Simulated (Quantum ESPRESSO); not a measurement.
**Al2O3: band edges, effective masses and transport**

How do electrons and holes move in Al2O3? Find the band edges, their curvature and the transport coefficients against doping.

Method: DFT PBEsol, scalar-relativistic, plane waves, GBRV ultrasoft pseudopotentials, in Quantum ESPRESSO 7.5.

## 1. The structure

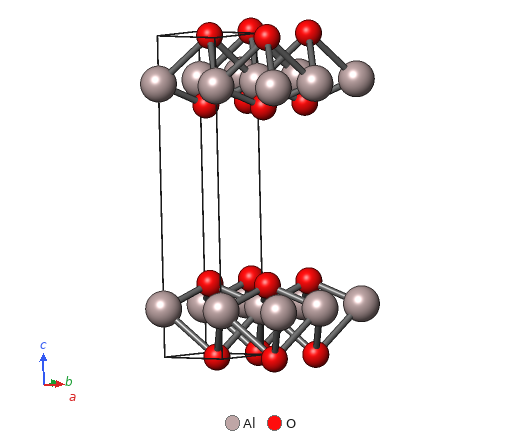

The starting structure, seen slightly off an axis (aluminium light grey, oxygen red). 2×2×1 cells are drawn. Some periodic images of atoms are drawn too.

## 2. A first look on a coarse mesh

A cheap first run: it tells metal from semiconductor and sets the mesh and the occupations of what follows.

Contents of probe.in:

```
 &control
    calculation='scf',
    prefix='x',
    outdir='./tmp',
    pseudo_dir='./pseudo',
    tprnfor=.true.,
    tstress=.true.,
    verbosity='high',
 /
 &system
    ibrav=0,
    nat=5,
    ntyp=2,
    ecutwfc=45.0,
    ecutrho=270.0,
    occupations='smearing',
    smearing='gaussian',
    degauss=0.01,
 /
 &electrons
    conv_thr=1.0d-07,
    mixing_beta=0.7,
    electron_maxstep=100,
 /
ATOMIC_SPECIES
 Al     26.9815  Al.upf
 O      15.9990  O.upf
CELL_PARAMETERS angstrom
     2.884324948    0.000000000    0.000000000
    -1.442162474    2.497898678    0.000000000
     0.000000000    0.000000000    9.336754460
ATOMIC_POSITIONS crystal
 Al     0.000000000   0.000000000   0.149992330
 Al     0.000000000   0.000000000   0.850007670
 O      0.333333330   0.666666670   0.222316920
 O      0.666666670   0.333333330   0.000000000
 O      0.333333330   0.666666670   0.777683080
K_POINTS automatic
 9 9 2 0 0 0
```

The run is started by

```console
$ OMP_NUM_THREADS=1 mpirun -n 8 pw.x -nk 8 -in probe.in > probe.out
```

What it wrote:

```text
Program PWSCF v.7.5

     This program is part of the open-source Quantum ESPRESSO suite
     for quantum simulation of materials; please cite
         "P. Giannozzi et al., J. Phys.:Condens. Matter 21 395502 (2009);
         "P. Giannozzi et al., J. Phys.:Condens. Matter 29 465901 (2017);
         "P. Giannozzi et al., J. Chem. Phys. 152 154105 (2020);
     in publications or presentations arising from this work. More details at

     Message from routine setup:
     using ibrav=0 with symmetry is DISCOURAGED, use correct ibrav instead

     G-vector sticks info
     --------------------
     sticks:   dense  smooth     PW     G-vecs:    dense   smooth      PW
     Sum         559     367    121                34083    18525    3295

     Using Slab Decomposition

     bravais-lattice index     =            0
     lattice parameter (alat)  =       5.4506  a.u.
     unit-cell volume          =     453.9537 (a.u.)^3
     number of atoms/cell      =            5
     number of atomic types    =            2
     number of electrons       =        24.00
     number of Kohn-Sham states=           16
     kinetic-energy cutoff     =      45.0000  Ry
     charge density cutoff     =     270.0000  Ry
     scf convergence threshold =      1.0E-07
     mixing beta               =       0.7000
     number of iterations used =            8  plain     mixing
     Exchange-correlation= SLA  PW   PSX  PSC
                           (   1   4  10   8   0   0   0)

     celldm(1)=   5.450584  celldm(2)=   0.000000  celldm(3)=   0.000000
     celldm(4)=   0.000000  celldm(5)=   0.000000  celldm(6)=   0.000000

     crystal axes: (cart. coord. in units of alat)
               a(1) = (   1.000000   0.000000   0.000000 )
               a(2) = (  -0.500000   0.866025   0.000000 )
               a(3) = (   0.000000   0.000000   3.237067 )

     reciprocal axes: (cart. coord. in units 2 pi/alat)
               b(1) = (  1.000000  0.577350 -0.000000 )
               b(2) = (  0.000000  1.154701  0.000000 )
               b(3) = (  0.000000 -0.000000  0.308922 )

     PseudoPot. # 1 for Al read from file:
     ./pseudo/Al.upf
     Pseudo is Ultrasoft + core correction, Zval =  3.0
     Using radial grid of  893 points,  3 beta functions with:
                l(1) =   0
                l(2) =   1
                l(3) =   2
     Q(r) pseudized with  8 coefficients,  rinner =    0.900   0.900   0.900
                                                       0.900   0.900

     PseudoPot. # 2 for O  read from file:
     ./pseudo/O.upf
     Pseudo is Ultrasoft + core correction, Zval =  6.0
     Using radial grid of  737 points,  5 beta functions with:
                l(1) =   0
                l(2) =   0
                l(3) =   1
                l(4) =   1
                l(5) =   2
     Q(r) pseudized with  8 coefficients,  rinner =    0.900   0.900   0.900
                                                       0.900   0.900

     atomic species   valence    mass     pseudopotential
     Al                3.00    26.98150     Al( 1.00)
     O                 6.00    15.99900     O ( 1.00)

     12 Sym. Ops. (no inversion) found

                                    s                        frac. trans.

      isym =  1     identity

 cryst.   s( 1) = (     1          0          0      )
                  (     0          1          0      )
                  (     0          0          1      )

 cart.    s( 1) = (  1.0000000  0.0000000  0.0000000 )
                  (  0.0000000  1.0000000  0.0000000 )
                  (  0.0000000  0.0000000  1.0000000 )

      isym =  2     180 deg rotation - cart. axis [0,1,0]

 cryst.   s( 2) = (    -1          0          0      )
                  (     1          1          0      )
                  (     0          0         -1      )

 cart.    s( 2) = ( -1.0000000  0.0000000  0.0000000 )
                  (  0.0000000  1.0000000  0.0000000 )
                  (  0.0000000  0.0000000 -1.0000000 )

      isym =  3     120 deg rotation - cryst. axis [0,0,1]

 cryst.   s( 3) = (     0          1          0      )
                  (    -1         -1          0      )
                  (     0          0          1      )

 cart.    s( 3) = ( -0.5000000 -0.8660254  0.0000000 )
                  (  0.8660254 -0.5000000  0.0000000 )
                  (  0.0000000  0.0000000  1.0000000 )

      isym =  4     120 deg rotation - cryst. axis [0,0,-1]

 cryst.   s( 4) = (    -1         -1          0      )
                  (     1          0          0      )
                  (     0          0          1      )

 cart.    s( 4) = ( -0.5000000  0.8660254  0.0000000 )
                  ( -0.8660254 -0.5000000  0.0000000 )
                  (  0.0000000  0.0000000  1.0000000 )

      isym =  5     180 deg rotation - cryst. axis [1,-1,0]

 cryst.   s( 5) = (     0         -1          0      )
[...]
cart.    s( 5) = (  0.5000000 -0.8660254  0.0000000 )
[...]
isym =  6     180 deg rotation - cryst. axis [2,1,0]

 cryst.   s( 6) = (     1          1          0      )
[...]
cart.    s( 6) = (  0.5000000  0.8660254  0.0000000 )
[...]
isym =  7     inv. 180 deg rotation - cart. axis [0,0,1]

 cryst.   s( 7) = (     1          0          0      )
[...]
cart.    s( 7) = (  1.0000000  0.0000000  0.0000000 )
[...]
isym =  8     inv. 180 deg rotation - cart. axis [1,0,0]

 cryst.   s( 8) = (    -1          0          0      )
[...]
cart.    s( 8) = ( -1.0000000  0.0000000  0.0000000 )
[...]
isym =  9     inv.  60 deg rotation - cryst. axis [0,0,1]

 cryst.   s( 9) = (    -1         -1          0      )
[...]
cart.    s( 9) = ( -0.5000000  0.8660254  0.0000000 )
[...]
isym = 10     inv.  60 deg rotation - cryst. axis [0,0,-1]

 cryst.   s(10) = (     0          1          0      )
[...]
cart.    s(10) = ( -0.5000000 -0.8660254  0.0000000 )
[...]
isym = 11     inv. 180 deg rotation - cryst. axis [0,1,0]

 cryst.   s(11) = (     1          1          0      )
                  (     0         -1          0      )
                  (     0          0          1      )

 cart.    s(11) = (  0.5000000  0.8660254  0.0000000 )
                  (  0.8660254 -0.5000000  0.0000000 )
                  (  0.0000000  0.0000000  1.0000000 )

      isym = 12     inv. 180 deg rotation - cryst. axis [1,1,0]

[...]
k = 0.1111 0.1925 0.0000 (  2306 PWs)   bands (ev):

[...]
occupation numbers
[...]
k = 0.1111 0.1925-0.1545 (  2310 PWs)   bands (ev):

[...]
occupation numbers
[...]
k = 0.1111 0.3208 0.0000 (  2314 PWs)   bands (ev):

[...]
occupation numbers
[...]
k = 0.1111 0.3208-0.1545 (  2314 PWs)   bands (ev):

[...]
occupation numbers
[...]
k = 0.1111 0.4491 0.0000 (  2325 PWs)   bands (ev):

[...]
occupation numbers
[...]
k = 0.1111 0.4491-0.1545 (  2320 PWs)   bands (ev):

[...]
occupation numbers
[...]
k = 0.1111 0.5774 0.0000 (  2316 PWs)   bands (ev):

[...]
occupation numbers
[...]
k = 0.1111 0.5774-0.1545 (  2320 PWs)   bands (ev):

[...]
occupation numbers
[...]
k = 0.2222 0.3849 0.0000 (  2318 PWs)   bands (ev):

[...]
occupation numbers
[...]
k = 0.2222 0.3849-0.1545 (  2318 PWs)   bands (ev):

[...]
occupation numbers
[...]
k = 0.2222 0.5132 0.0000 (  2318 PWs)   bands (ev):

[...]
occupation numbers
[...]
k = 0.2222 0.5132-0.1545 (  2316 PWs)   bands (ev):

[...]
occupation numbers
[...]
k = 0.3333 0.5774 0.0000 (  2298 PWs)   bands (ev):

   -14.5781 -14.5437 -14.5207  -3.7094  -3.3318  -2.3140  -2.2639  -2.0654
    -1.0588   0.5183   0.6772   1.7624  11.1956  11.3309  12.3896  14.1077

     occupation numbers
     1.0000   1.0000   1.0000   1.0000   1.0000   1.0000   1.0000   1.0000
     1.0000   1.0000   1.0000   1.0000   0.0000   0.0000   0.0000   0.0000

          k = 0.3333 0.5774-0.1545 (  2316 PWs)   bands (ev):

   -14.5780 -14.5439 -14.5207  -3.7092  -3.3323  -2.3132  -2.2651  -2.0645
    -1.0577   0.5174   0.6702   1.7699  11.1771  11.3324  12.3906  14.1367

     occupation numbers
     1.0000   1.0000   1.0000   1.0000   1.0000   1.0000   1.0000   1.0000
     1.0000   1.0000   1.0000   1.0000   0.0000   0.0000   0.0000   0.0000

     the Fermi energy is     2.8609 ev

!    total energy              =    -110.61880338 Ry
     estimated scf accuracy    <       0.00000005 Ry
     smearing contrib. (-TS)   =      -0.00000000 Ry
     internal energy E=F+TS    =    -110.61880338 Ry

     The total energy is F=E-TS. E is the sum of the following terms:
     one-electron contribution =    -137.03660892 Ry
     hartree contribution      =      81.01690102 Ry
     xc contribution           =     -30.64999760 Ry
     ewald contribution        =     -23.94909787 Ry

     convergence has been achieved in   9 iterations

     Forces acting on atoms (cartesian axes, Ry/au):

     atom    1 type  1   force =    -0.00000000    0.00000000   -0.00546343
     atom    2 type  1   force =     0.00000000   -0.00000000    0.00546343
     atom    3 type  2   force =     0.00000000    0.00000000   -0.00286162
     atom    4 type  2   force =    -0.00000000   -0.00000000    0.00000000
     atom    5 type  2   force =    -0.00000000   -0.00000000    0.00286162
     The non-local contrib.  to forces
     atom    1 type  1   force =     0.00000000    0.00000000   -0.19282627
     atom    2 type  1   force =     0.00000000    0.00000000    0.19282627
     atom    3 type  2   force =     0.00000000    0.00000000   -0.90959781
     atom    4 type  2   force =     0.00000000    0.00000000    0.00000000
     atom    5 type  2   force =     0.00000000    0.00000000    0.90959781
     The ionic contribution  to forces
     atom    1 type  1   force =    -0.00000003    0.00000002    5.15431898
     atom    2 type  1   force =    -0.00000003    0.00000002   -5.15431898
     atom    3 type  2   force =     0.00000005   -0.00000003   18.01767808
     atom    4 type  2   force =    -0.00000004    0.00000002    0.00000000
     atom    5 type  2   force =     0.00000005   -0.00000003  -18.01767808
     The local contribution  to forces
     atom    1 type  1   force =     0.00000000   -0.00000000   -4.99312319
[...]
The core correction contribution to forces
[...]
The Hubbard contrib.    to forces
[...]
atom    3 type  2   force =     0.00000000    0.00000000    0.00000000
     atom    4 type  2   force =     0.00000000    0.00000000    0.00000000
     atom    5 type  2   force =     0.00000000    0.00000000    0.00000000
     The SCF correction term to forces
     atom    1 type  1   force =     0.00000000   -0.00000000   -0.00009430
     atom    2 type  1   force =     0.00000000   -0.00000000    0.00009430
     atom    3 type  2   force =    -0.00000000    0.00000000   -0.00031936
     atom    4 type  2   force =     0.00000000   -0.00000000   -0.00000000
     atom    5 type  2   force =    -0.00000000    0.00000000    0.00031936

     Total force =     0.008722     Total SCF correction =     0.000471

     Computing stress (Cartesian axis) and pressure

          total   stress  (Ry/bohr**3)                   (kbar)     P=      -23.82
  -0.00018383  -0.00000000   0.00000000          -27.04       -0.00        0.00
   0.00000000  -0.00018383   0.00000000            0.00      -27.04        0.00
  -0.00000000   0.00000000  -0.00011811           -0.00        0.00      -17.37

     kinetic stress (kbar)  10381.30     -0.00      0.00
                               -0.00  10381.30     -0.00
                                0.00     -0.00  10873.00

     local   stress (kbar) -40979.16     -0.00      0.00
                               -0.00 -40979.16      0.00
                                0.00      0.00  34606.50

     nonloc. stress (kbar)   1734.80     -0.00      0.00
                               -0.00   1734.80     -0.00
                                0.00      0.00   1641.14

     hartree stress (kbar)  20074.02      0.00     -0.00
                                0.00  20074.02      0.00
                               -0.00      0.00 -13894.27

     exc-cor stress (kbar)   -689.58     -0.00     -0.00
                               -0.00   -689.58      0.00
                               -0.00      0.00   -703.18

     corecor stress (kbar)  -1967.64      0.00      0.00
                                0.00  -1967.64      0.00
                                0.00      0.00  -1941.32

     ewald   stress (kbar)  11419.23     -0.00      0.00
                               -0.00  11419.23      0.00
                                0.00      0.00 -30599.23

     hubbard stress (kbar)      0.00      0.00      0.00
                                0.00      0.00      0.00
                                0.00      0.00      0.00

     DFT-D   stress (kbar)      0.00      0.00      0.00
[...]
XDM     stress (kbar)      0.00      0.00      0.00
[...]
dft-nl  stress (kbar)      0.00      0.00      0.00
                                0.00      0.00      0.00
                                0.00      0.00      0.00

     TS-vdW  stress (kbar)      0.00      0.00      0.00
                                0.00      0.00      0.00
                                0.00      0.00      0.00

     MDB     stress (kbar)      0.00      0.00      0.00
                                0.00      0.00      0.00
                                0.00      0.00      0.00

     3D-RISM stress (kbar)      0.00      0.00      0.00
                                0.00      0.00      0.00
                                0.00      0.00      0.00

     Writing all to output data dir ./tmp/x.save/ :
     XML data file, charge density, pseudopotentials, collected wavefunctions

   JOB DONE.
```

Wall time 3.6 s (8 MPI ranks of Arm Neoverse V1, shared host); peak memory 0.08 GiB.

A gap read on the k-mesh alone can miss the band edges.

Numbers from this step:

| Property | Result |
| --- | --- |
| free energy | -1505.0455 eV |
| energy per atom | -301.0091 eV |
| volume per atom | 13.45 Å³ |
| pressure | -2.382 GPa |
| gap on the ground-state mesh | 4.758 eV |

Force by atom:

```tsv
atom	x (eV/Å)	y (eV/Å)	z (eV/Å)	size
Al1	0.000	0.000	-0.140	0.140
Al2	0.000	0.000	0.140	0.140
O3	0.000	0.000	-0.074	0.074
O4	0.000	0.000	0.000	0.000
O5	0.000	0.000	0.074	0.074
```

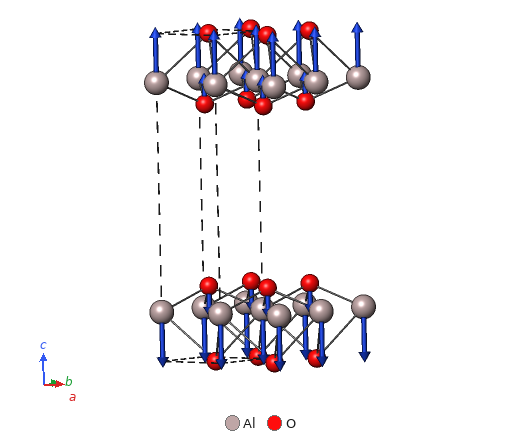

Force as arrows, the longest 0.140 eV/Å. 2×2×1 cells are drawn. Some periodic images of atoms are drawn too.

The cell starts stretched (-2.4 GPa), and the mesh shows a gap of 4.76 eV.

(Continued in part 2 of 6.)

[Launcher and loader lines and one remark on files are left out of these logs.]

[Logs are printed without paths, hosts, clocks, repeated set-up lines and the standing remarks that a program may print on its own settings, such as how far it seeks lower states.]

[Hosts, paths, dates, database ids (printed as entryN), source tags and the programs' standing remarks are cut or masked in the printed files.]
